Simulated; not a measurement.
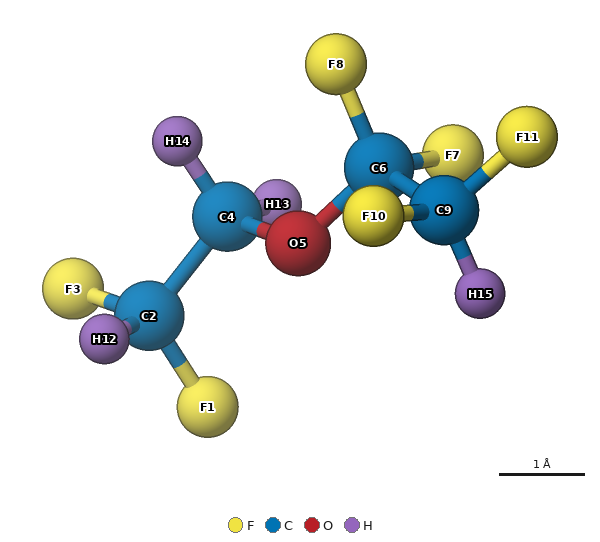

Fig. 1: The structure (ball-and-stick view, seen at a tilt; atoms are numbered from 1 in the order of the input). Bond lengths as drawn: C–C 1.51 to 1.53 Å, C–F 1.34 to 1.35 Å, C–H 1.09 Å and C–O 1.35 to 1.42 Å.

# Run report: C₄H₄F₆O (charge −2), single-point calculation

The run: single-point calculation of C₄H₄F₆O, charge −2. Method and program: RKS LC-wPBE/def2-SVPD.

Some settings of this run were made unusual or wrong on purpose. The geometry comes from this level: PBE0-D4/def2-TZVP. Figures and captions count atoms from 1; the log counts them from 0 in places.

The input:
```yaml
crystal:
  periodic: [false, false, false]
  atoms:
    - {symbol: F, position_ang: [-1.197185, -0.869140, -2.454297]}
    - {symbol: C, position_ang: [-0.580792, 0.319765, -2.271357]}
    - {symbol: F, position_ang: [0.049273, 0.643965, -3.425169]}
    - {symbol: C, position_ang: [0.456755, 0.211855, -1.183737]}
    - {symbol: O, position_ang: [-0.251224, 0.012700, 0.031779]}
    - {symbol: C, position_ang: [0.499650, -0.182845, 1.130842]}
    - {symbol: F, position_ang: [1.254502, -1.301152, 1.025134]}
    - {symbol: F, position_ang: [1.360414, 0.833324, 1.340939]}
    - {symbol: C, position_ang: [-0.441135, -0.343259, 2.332024]}
    - {symbol: F, position_ang: [-1.137714, 0.792676, 2.504724]}
    - {symbol: F, position_ang: [0.291388, -0.570515, 3.434003]}
    - {symbol: H, position_ang: [-1.346012, 1.073007, -2.059621]}
    - {symbol: H, position_ang: [1.116407, -0.632390, -1.399370]}
    - {symbol: H, position_ang: [1.035283, 1.137526, -1.146198]}
    - {symbol: H, position_ang: [-1.131511, -1.176216, 2.169605]}
basis:
  gaussian: {orbitals: def2-SVPD}
total_charge: -2
hamiltonian: {xc: {name: LC-wPBE}}
output: {forces: true}
```

Run as:
```bash
dft run in.yaml --threads 4 --pin off --events-out ev --progress --plain --max-ram 66560MiB --backend cuda --devices 0, --max-vram 37GiB
```

What the program printed:
```
Functional definition: LC-wPBE
  name "LC-wPBE"
  cite "Vydrov & Scuseria, J. Chem. Phys. 125, 234109 (2006) doi:10.1063/1.2409292"
  cite "Heyd & Scuseria, J. Chem. Phys. 120, 7274 (2004) doi:10.1063/1.1668634"
  cite "Ernzerhof & Perdew, J. Chem. Phys. 109, 3313 (1998) doi:10.1063/1.476928"
  cite "Perdew, Burke & Ernzerhof, Phys. Rev. Lett. 77, 3865 (1996) doi:10.1103/PhysRevLett.77.3865"
  parent pbe
  parameter omega = 0.4/bohr
  exchange = pbe_x_sr(omega) + exact_x_lr(omega)
  correlation = pbe_c
2227 factors; their error is unknown
991 factors; integrals over basis functions are off by at most 3.7e-5 eV
mean field evaluation 1: about -22517.1417 eV, gradient 6.2e1 eV
mean field evaluation 2: about -22514.4810 eV, gradient 7.0e1 eV
mean field evaluation 4: about -22526.5410 eV, gradient 4.7e0 eV
mean field evaluation 8: about -22526.7419 eV, gradient 5.2e-1 eV
mean field evaluation 16: about -22526.6003 eV, gradient 8.8e-3 eV
mean field -22526.60028158 eV, -827.8372912698 hartree, gradient 3.5e-5 eV, S^2 0.000000; 0 other end points of the search recorded, 0 dependent functions left out
the calculation of the forces begins
reference -22526.60028158 eV, -827.8372912700 hartree; 46, 46 occupied and 227, 227 virtual orbitals, 2227 factors
Total energy: -22526.60028158 eV, -827.8372912700 hartree
Atom 0 at    -1.197185    -0.869140    -2.454297 Å, force    -0.348152    -0.335977    -0.145888 eV/Å
Atom 1 at    -0.580792     0.319765    -2.271357 Å, force     0.291677     0.087864     0.388460 eV/Å
Atom 2 at     0.049273     0.643965    -3.425169 Å, force     0.080241     0.139340    -0.447320 eV/Å
Atom 3 at     0.456755     0.211855    -1.183737 Å, force    -0.332918    -0.184467    -0.044242 eV/Å
Atom 4 at    -0.251224     0.012700     0.031779 Å, force     0.269119    -0.138963     0.323756 eV/Å
Atom 5 at     0.499650    -0.182845     1.130842 Å, force    -0.887380    -0.049947    -0.197814 eV/Å
Atom 6 at     1.254502    -1.301152     1.025134 Å, force     0.180545    -0.408328     0.042640 eV/Å
Atom 7 at     1.360414     0.833324     1.340939 Å, force     0.483987     0.521708     0.123006 eV/Å
Atom 8 at    -0.441135    -0.343259     2.332024 Å, force     0.247813     0.243285    -0.657304 eV/Å
Atom 9 at    -1.137714     0.792676     2.504724 Å, force    -0.245424     0.226064     0.050014 eV/Å
Atom 10 at     0.291388    -0.570515     3.434003 Å, force     0.219639    -0.234856     0.584409 eV/Å
Atom 11 at    -1.346012     1.073007    -2.059621 Å, force     0.016782     0.003012     0.051310 eV/Å
Atom 12 at     1.116407    -0.632390    -1.399370 Å, force     0.013807    -0.005055     0.026603 eV/Å
Atom 13 at     1.035283     1.137526    -1.146198 Å, force     0.130961     0.333301    -0.009202 eV/Å
Atom 14 at    -1.131511    -1.176216     2.169605 Å, force    -0.120695    -0.196979    -0.088426 eV/Å
Dipole moment:     0.265639    -0.206043     0.334033 e Å
```

Outcome:

```json
{"quantity": "outcome", "value": "converged"}
{"quantity": "total energy", "value": "−22526.6003 eV"}
{"quantity": "SCF solution under orbital rotations", "value": "stable"}
{"quantity": "largest force (length of the vector)", "value": "0.911 eV/Å"}
{"quantity": "hardware", "value": "4 CPU threads, shared host"}
{"quantity": "wall time", "value": "11 s (CPU time 10 s)"}
{"quantity": "peak memory", "value": "0.85 GiB"}
```

Diagnosis:

The input was spoiled on purpose: charge. The run converged all the same; its numbers are those of the faulty input and shouldn't be used.

Hardware used: one NVIDIA H100 GPU, with 4 threads of AMD EPYC 7R13. The machine and GPU were shared, and the program was a development build.
